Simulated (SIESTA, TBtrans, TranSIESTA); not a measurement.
# Green-function transport: 1,9-nonanediamine between adatoms on two Au(111) faces, 3 x 3 cell (partly relaxed at zero bias, lead layers held), part 2 of 4

The experiment to be met: conductance 6.2e-6 G₀ at 300 K (scanning-tunnelling-microscope break junction, peak of the conductance histogram; Amine-Linked Single Molecule Circuits: Systematic Trends Across Molecular Families (2008), arxiv:0803.0582). Which level of theory is enough for the transmission of 1,9-nonanediamine between adatoms on two Au(111) faces, 3 x 3 cell (partly relaxed at zero bias, lead layers held)? The current runs along the third cell vector; the first and last atoms are layers of the leads.

SIESTA 5.4.2, TBtrans 5.4.2 and TranSIESTA 5.4.2; PBE, numerical atomic orbitals (DZP, SZP on the leads), PseudoDojo norm-conserving files converted to PSML; other levels are named step by step (the session's first sound run).

So far. Step 2 (Relaxation with the leads held): The path lists 10 of the run's 31 geometries, picked evenly, with step numbers rebuilt afterwards that can be off by one. Step 3 (One principal layer of the lead): SIESTA lists orbital radii in bohr. The longest on the lead's atoms, 6.13 bohr, is 3.24 Å, so two such orbitals overlap up to 6.49 Å; the nearest atoms of layers two apart are 9.78 Å apart. The projectors of the pseudopotentials let the Hamiltonian reach a little farther than the overlap.

## 4. Self-consistent junction, 0 V, 107 atoms, case PBE, DZP, SZP on leads, periodic

This step: PBE, numerical atomic orbitals (DZP, SZP on the leads), PseudoDojo norm-conserving files converted to PSML; periodic run of the junction (SIESTA 5.4.2).

System of this step: 1,9-nonanediamine between adatoms on two Au(111) faces, 3 x 3 cell as built, then partly relaxed. The cell holds 107 atoms: 74 Au, 22 H, 2 N and 9 C. Its edges and angles: a = 8.846 Å, b = 8.846 Å, c = 36.289 Å, α = 90.0°, β = 90.0°, γ = 60.0°. Regions: left electrode layer, 27 atoms (27 Au); scattering region, 53 atoms (20 Au, 22 H, 2 N and 9 C); right electrode layer, 27 atoms (27 Au). The structure's axis is c.

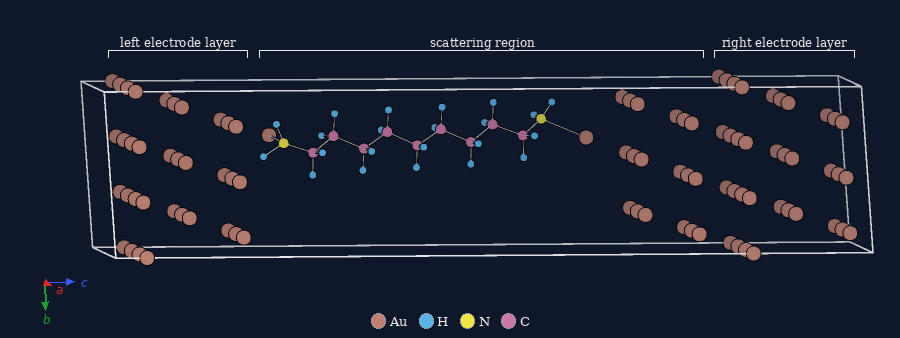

The cell of this step (gold pink, hydrogen blue, nitrogen yellow, carbon pink). Some periodic images of atoms are drawn too.

The junction runs as a periodic cell, and its Hamiltonian is saved for the transmission.

Contents of DEV.fdf:

```
SystemLabel DEV
NumberOfAtoms 107
NumberOfSpecies 4
%block ChemicalSpeciesLabel
  1 79 Au
  2 1 H
  3 7 N
  4 6 C
%endblock ChemicalSpeciesLabel
LatticeConstant 1.0 Ang
%block LatticeVectors
  8.845906 0.000000 0.000000
  4.422953 7.660779 0.000000
  0.000000 0.000000 36.289205
%endblock LatticeVectors
AtomicCoordinatesFormat Ang
%block AtomicCoordinatesAndAtomicSpecies
  0.000000 0.000000 1.203775 1
  1.474318 2.553593 1.203775 1
  2.948635 5.107186 1.203775 1
  2.948635 0.000000 1.203775 1
  4.422953 2.553593 1.203775 1
  5.897271 5.107186 1.203775 1
  5.897271 0.000000 1.203775 1
  7.371588 2.553593 1.203775 1
  8.845906 5.107186 1.203775 1
  1.474318 0.851198 3.611326 1
  2.948635 3.404791 3.611326 1
  4.422953 5.958384 3.611326 1
  4.422953 0.851198 3.611326 1
  5.897271 3.404791 3.611326 1
  7.371588 5.958384 3.611326 1
  7.371588 0.851198 3.611326 1
  8.845906 3.404791 3.611326 1
  10.320223 5.958384 3.611326 1
  2.948635 1.702395 6.018877 1
  4.422953 4.255988 6.018877 1
  5.897271 6.809581 6.018877 1
  5.897271 1.702395 6.018877 1
  7.371588 4.255988 6.018877 1
  8.845906 6.809581 6.018877 1
  8.845906 1.702395 6.018877 1
  10.320223 4.255988 6.018877 1
  11.794541 6.809581 6.018877 1
  4.326565 2.380602 8.168074 1
  6.712777 3.257223 7.605425 2
  6.954916 1.712927 8.193015 2
[... 71 atom lines left out ...]
  5.897271 1.702395 35.085429 1
  7.371588 4.255988 35.085429 1
  8.845906 6.809581 35.085429 1
  8.845906 1.702395 35.085429 1
  10.320223 4.255988 35.085429 1
  11.794541 6.809581 35.085429 1
%endblock AtomicCoordinatesAndAtomicSpecies
XC.Functional GGA
XC.Authors PBE
PAO.BasisSize DZP
PAO.EnergyShift 0.01 Ry
PAO.SplitNorm 0.15
Mesh.Cutoff 250 Ry
ElectronicTemperature 300 K
Spin non-polarized
MaxSCFIterations 200
SCF.MustConverge true
SCF.DM.Tolerance 0.0001
SCF.H.Tolerance 0.001 eV
SCF.Mixer.Method Pulay
SCF.Mixer.Weight 0.05
SCF.Mixer.History 10
WriteMullikenPop 1
%block PAO.BasisSizes
  Au SZP
%endblock PAO.BasisSizes
%block kgrid.MonkhorstPack
  3 0 0 0.0
  0 3 0 0.0
  0 0 1 0.0
%endblock kgrid.MonkhorstPack
%block TS.Elecs
  Left
  Right
%endblock TS.Elecs
%block TS.Elec.Left
  HS ELEC.TSHS
  chemical-potential Left
  semi-inf-direction -A3
  electrode-position 1
  bulk false
  Eta 0.0001 eV
  Out-of-core true
  tbt.Out-of-core false
%endblock TS.Elec.Left
%block TS.Elec.Right
  HS ELEC.TSHS
  chemical-potential Right
  semi-inf-direction +A3
  electrode-position end -1
  bulk false
  Eta 0.0001 eV
  Out-of-core true
  tbt.Out-of-core false
%endblock TS.Elec.Right
%block TS.ChemPots
  Left
  Right
%endblock TS.ChemPots
%block TS.ChemPot.Left
  mu V/2
  contour.eq
    begin
      C-Left
      T-Left
    end
%endblock TS.ChemPot.Left
%block TS.Contour.C-Left
  part circle
  from -130.0 eV + V/2 to -10 kT + V/2
  points 40
  method g-legendre
%endblock TS.Contour.C-Left
%block TS.Contour.T-Left
  part tail
  from prev to inf
  points 10
  method g-fermi
%endblock TS.Contour.T-Left
%block TS.ChemPot.Right
  mu -V/2
  contour.eq
    begin
      C-Right
      T-Right
    end
%endblock TS.ChemPot.Right
%block TS.Contour.C-Right
  part circle
  from -130.0 eV - V/2 to -10 kT - V/2
  points 40
  method g-legendre
%endblock TS.Contour.C-Right
%block TS.Contour.T-Right
  part tail
  from prev to inf
  points 10
  method g-fermi
%endblock TS.Contour.T-Right
TS.Elecs.Neglect.Principal true
TS.Contours.Eq.Pole 2.5 eV
%block TS.Contours.nEq
  neq
%endblock TS.Contours.nEq
%block TS.Contour.nEq.neq
  part line
  from -|V|/2 - 5 kT to |V|/2 + 5 kT
  delta 0.02 eV
  method mid-rule
%endblock TS.Contour.nEq.neq
SaveElectrostaticPotential true
DM.UseSaveDM true
SolutionMethod diagon
TS.HS.Save true
```

On the command line:

```bash
> OMP_NUM_THREADS=1 mpirun -n 8 siesta DEV.fdf > periodic.scf0.out
```

Output:

```text
[set-up: chosen lines alone; mixer, timer, moment and ruler lines and repeats of a warning are left out throughout]
                           *  WELCOME TO SIESTA  *
reinit: Reading from file DEV.fdf
reinit: System Label: DEV
Semicore shell(s) with  8 electrons included in the valence for Au
# WARNING: This information might be incomplete!
siesta: System type = bulk
initatomlists: Number of atoms, orbitals, and projectors:    107  1215  2048
redata: Spin configuration                          = none
redata: Mesh Cutoff                                 =   250.0000 Ry
redata: Max. number of SCF Iter                     =      200
Total number of electrons:  1474.000000
siesta: k-grid: Number of k-points = 5
Attempting to read DM from file... Failed...
InitMesh: MESH = 80 x 80 x 360 = 2304000
InitMesh: Mesh cutoff (required, used) =   250.000   271.989 Ry
[...]
iscf     Eharris(eV)        E_KS(eV)     FreeEng(eV)     dDmax    Ef(eV) dHmax(eV)
   scf:    1  -299220.846944  -300134.368492  -300134.494299  1.761581  0.149366 69.392788
   scf:    2  -296860.140656  -299596.701178  -299596.785420  1.022647 -0.968058114.569067
   scf:    3  -299729.150755  -300427.117753  -300427.213353  0.805042 -0.760971 48.953341
   scf:    4  -300531.914141  -300552.929001  -300552.998002  0.082212 -0.860374 28.888251
   scf:    5  -300630.505848  -300598.731372  -300598.804286  0.114472 -1.176604 16.616125
   scf:    6  -300666.118260  -300648.587242  -300648.639789  0.293149 -2.019205  8.826256
   scf:    7  -300675.315962  -300663.807179  -300663.855703  0.064155 -2.213916  5.361909
   scf:    8  -300670.639036  -300669.566978  -300669.611203  0.055147 -2.327456  4.173398
   scf:    9  -300671.793574  -300671.601188  -300671.640247  0.024148 -2.379044  1.730870
   scf:   10  -300671.468271  -300671.636941  -300671.674996  0.012077 -2.316420  1.660094
   scf:   11  -300670.887710  -300671.652511  -300671.694296  0.009125 -2.269648  1.443401
   scf:   12  -300670.565214  -300671.596467  -300671.635223  0.012412 -2.218155  1.853262
   scf:   13  -300671.975597  -300671.824981  -300671.864985  0.004036 -2.202592  0.918770
   scf:   14  -300671.922705  -300671.897947  -300671.938488  0.002694 -2.202748  0.244288
   scf:   15  -300671.898561  -300671.901741  -300671.942679  0.003106 -2.183816  0.124426
   scf:   16  -300671.901645  -300671.902678  -300671.943669  0.001268 -2.177108  0.083651
   scf:   17  -300671.901272  -300671.903059  -300671.943905  0.000413 -2.176605  0.093142
   scf:   18  -300671.903938  -300671.903686  -300671.944604  0.000877 -2.172360  0.019355
   scf:   19  -300671.903698  -300671.903705  -300671.944645  0.000089 -2.171793  0.005286
   scf:   20  -300671.903732  -300671.903720  -300671.944661  0.000180 -2.171287  0.003576
   scf:   21  -300671.903723  -300671.903722  -300671.944673  0.000096 -2.171063  0.002297
   scf:   22  -300671.903717  -300671.903720  -300671.944678  0.000057 -2.170991  0.001578
   scf:   23  -300671.903715  -300671.903717  -300671.944679  0.000030 -2.170946  0.001440
   scf:   24  -300671.903713  -300671.903715  -300671.944681  0.000056 -2.170880  0.000863
SCF Convergence by DM+H criterion
max |DM_out - DM_in|         :     0.0000555102
max |H_out - H_in|      (eV) :     0.0008633303
SCF cycle converged after 24 iterations
[...]
siesta: E_KS(eV) =          -300671.9037
[...]
Max    2.264636    constrained
[...]
[... cut ...]
[...]
siesta: Final energy (eV):
siesta:  Band Struct. =  -48157.704996
siesta:       Kinetic =   86954.679754
siesta:       Hartree = 1501208.340753
siesta:         Edftu =       0.000000
siesta:       Eso     =       0.000000
siesta:    Ext. field =       0.000000
siesta:         Exch. =  -50145.578657
siesta:         Corr. =   -3116.882789
siesta:     Bulk bias =       0.000000
siesta:   Exch.-corr. =  -53262.461446
siesta:  Ion-electron =-3098953.820538
siesta:       Ion-ion = 1263381.357761
siesta:       Ekinion =       0.000000
siesta: D3 dispersion =       0.000000
siesta:         Total = -300671.903715
siesta:         Fermi =      -2.170880
[...]
WARNING: BASIS_ENTHALPY and BASIS_HARRIS_ENTHALPY files are deprecated. They will be removed in future releases.
[...]
dhscf: Vacuum level (max, mean) =    1.299180    0.418510 eV
[...]
Job completed
Job completed
```

Wall time 2.6 min (8 MPI ranks of Arm Neoverse V2, shared host); peak memory 2.2 GiB.

This step gave:

```
free energy  : -300671.9447 eV
Fermi energy : -2.171 eV
orbitals     : 1215
```

This run is periodic; the leads' self-energies come in only at the next step. The largest force on an atom between the electrode layers is 2.3 eV/Å.

## 5. T(E) at 0 V, 107 atoms, case PBE, DZP, SZP on leads, periodic

This step: PBE, numerical atomic orbitals (DZP, SZP on the leads), PseudoDojo norm-conserving files converted to PSML; Hamiltonian of the periodic cell between leads' self-energies (TBtrans 5.4.2).

With the Hamiltonian fixed, the transmission follows on an energy grid along the real axis; no further self-consistency is needed.

Contents of TBT.fdf:

```
TS.Voltage 0 eV
TBT.HS DEV.TSHS
%block TBT.k
  4 0 0 0.0
  0 4 0 0.0
  0 0 1 0.0
%endblock TBT.k
%block TBT.Contour.line
  from -0.62 eV to 0.62 eV
  delta 0.04 eV
  method mid-rule
%endblock TBT.Contour.line
TBT.T.Bulk true
TBT.DOS.Gf true
TBT.T.Eig 3
TBT.Elecs.Eta 0.0001 eV
%include DEV.fdf
```

On the command line:

```bash
> OMP_NUM_THREADS=1 mpirun -n 8 tbtrans TBT.fdf > periodic.tbt0.out
```

Output:

```text
[set-up: chosen lines alone; mixer, timer, moment and ruler lines and repeats of a warning are left out throughout]
                           *  WELCOME TO TBtrans  *
reinit: Reading from file TBT.fdf
reinit: System Label: DEV
tbt: Number of transport k-points = 10
tbt: Electronic temperature (reference)             =  300.0000 K
tbt: No applied bias
tbt:           >> Electrodes <<
tbt: >> Left
tbt:   Chemical shift                               =    0.000000 eV
tbt:   Electronic temperature                       =  300.000000 K
tbt:   Electrode self-energy imaginary Eta          =  0.1000E-03 eV
tbt: >> Right
tbt:   Chemical shift                               =    0.000000 eV
tbt:   Electronic temperature                       =  300.000000 K
tbt:   Electrode self-energy imaginary Eta          =  0.1000E-03 eV
ts:              >> TBtrans contour <<
 Left principal cell is perfect!
 Right principal cell is perfect!
Region (53): [A]-device
  [ 28 -- 80 ]
  [ 1 -- 27 ]
  [ 28 -- 37 ]
  [ 81 -- 107 ]
  [ 63 -- 80 ]
Region (5): [TRI] device region
tbt: [memory] sum of electrode and sparse: 29.831 MB
tbt: Estimated file size of DEV.TBT.nc: 1.457 MB
[...]
Currents (ensure entire Fermi function window):
Left -> Right, V [V] / I [A]:  0.00000     V /  0.00000     A
Left -> Right, V [V] / P [W]:  0.00000     V /  0.00000     W
```

It took 2.8 min on 8 MPI ranks; peak memory 0.8 GiB.

This step gave:

```yaml
transmission_at_the_fermi_level: 8.36e-6
open_channels_of_the_lead: 7.685
conductance: 8.55e-6 G₀
thermopower: -7.483 μV/K
```

One spin. The transmission by energy, zero at the Fermi level:

```
energy (eV)  transmission
     -0.600        8.8e-6
     -0.520        9.3e-6
     -0.480        9.4e-6
     -0.440        9.4e-6
     -0.400        9.1e-6
     -0.320        8.6e-6
     -0.240        8.4e-6
     -0.160        8.3e-6
     -0.120        8.3e-6
     -0.040        8.3e-6
      0.000        8.4e-6
      0.040        8.4e-6
      0.120        1.2e-5
      0.160        1.2e-5
      0.240        9.5e-6
      0.320        7.5e-6
      0.400        6.7e-6
      0.440        6.5e-6
      0.520        6.3e-6
      0.600        6.3e-6
```

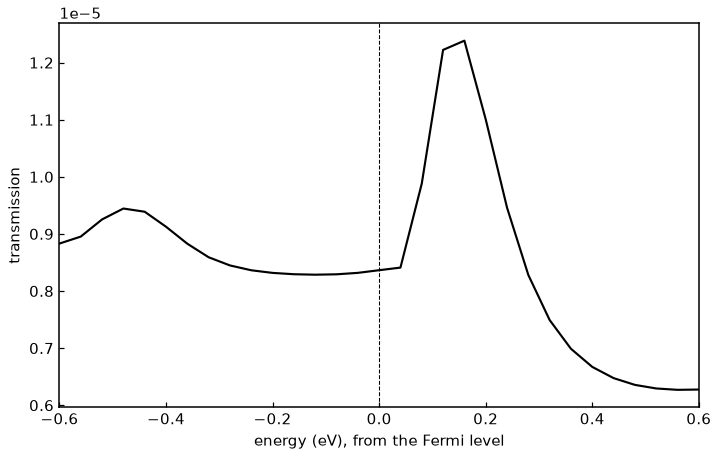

Transmission, plotted against energy.

At the mean Fermi level; k in fractions of b1, b2. Transmission by k:

```
   k1         k2  weight        t
-0.25  -1.09e-17   0.125  8.17e-6
    0          0  0.0625  3.33e-6
  0.5   2.17e-17  0.0625  9.16e-6
-0.25       0.25   0.125  7.65e-6
    0       0.25   0.125  7.85e-6
 0.25       0.25   0.125  9.02e-6
  0.5       0.25   0.125  8.60e-6
-0.25        0.5   0.125  9.16e-6
    0        0.5  0.0625  1.02e-5
  0.5        0.5  0.0625  1.02e-5
```

One spin. The open channels of the lead by energy, zero at the Fermi level:

```
energy (eV)  open channels of the lead
     -0.600                       5.81
     -0.520                       6.56
     -0.400                       7.68
     -0.320                       7.68
     -0.240                       7.68
     -0.120                       7.69
     -0.040                       7.69
      0.000                       7.69
      0.040                       7.68
      0.120                       7.31
      0.240                       7.31
      0.320                       7.31
      0.400                       7.31
      0.520                       7.31
      0.600                       7.31
```

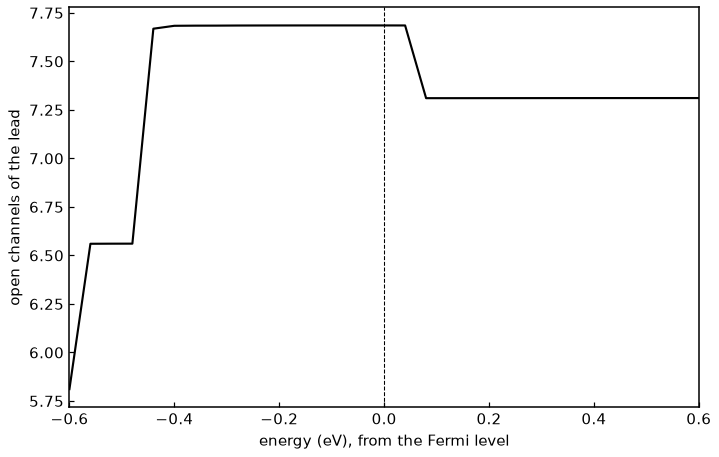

Open channels of the lead against energy.

Table of eigenchannel transmission by energy, zero at the Fermi level:

```
energy (eV)  channel 1  channel 2
     -0.600     8.8e-6     2.2e-9
     -0.520     9.3e-6     2.5e-9
     -0.440     9.4e-6     2.6e-9
     -0.400     9.1e-6     2.7e-9
     -0.320     8.6e-6     3.2e-9
     -0.240     8.4e-6     3.9e-9
     -0.160     8.3e-6     4.9e-9
     -0.120     8.3e-6     5.5e-9
     -0.040     8.3e-6     7.0e-9
      0.000     8.4e-6     8.1e-9
      0.040     8.4e-6     9.7e-9
      0.120     1.2e-5     1.0e-8
      0.160     1.2e-5     8.2e-9
      0.240     9.5e-6     7.1e-9
      0.320     7.5e-6     7.6e-9
      0.400     6.7e-6     9.0e-9
      0.440     6.5e-6     9.8e-9
      0.520     6.3e-6     1.2e-8
      0.600     6.3e-6     1.4e-8
```

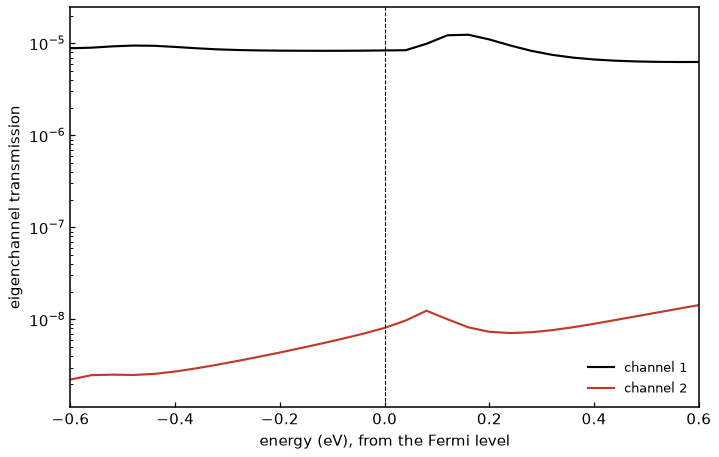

Eigenchannel transmission, plotted against energy.

The conductance is 8.6e-6 G0. At the Fermi level one eigenchannel carries it, with T = 8.4e-6 (means over the transverse mesh). The thermopower is negative, since T(E) rises through the Fermi level. By hand: With G0 = 2e²/h = 77.48 µS, G = 8.6e-6 × 77.48 µS = 6.6e-4 µS, a resistance of 1.51 GΩ a cell.

(Continued in part 3 of 4.)

[Logs are printed without paths, hosts, clocks, repeated set-up lines and the standing remarks that a program may print on its own settings, such as how far it seeks lower states.]

[Hosts, paths, dates, database ids (printed as entryN), source tags and the programs' standing remarks are cut or masked in the printed files.]

[The hand estimate by Mott's formula is printed only where it lies within 25 % of the full integral.]
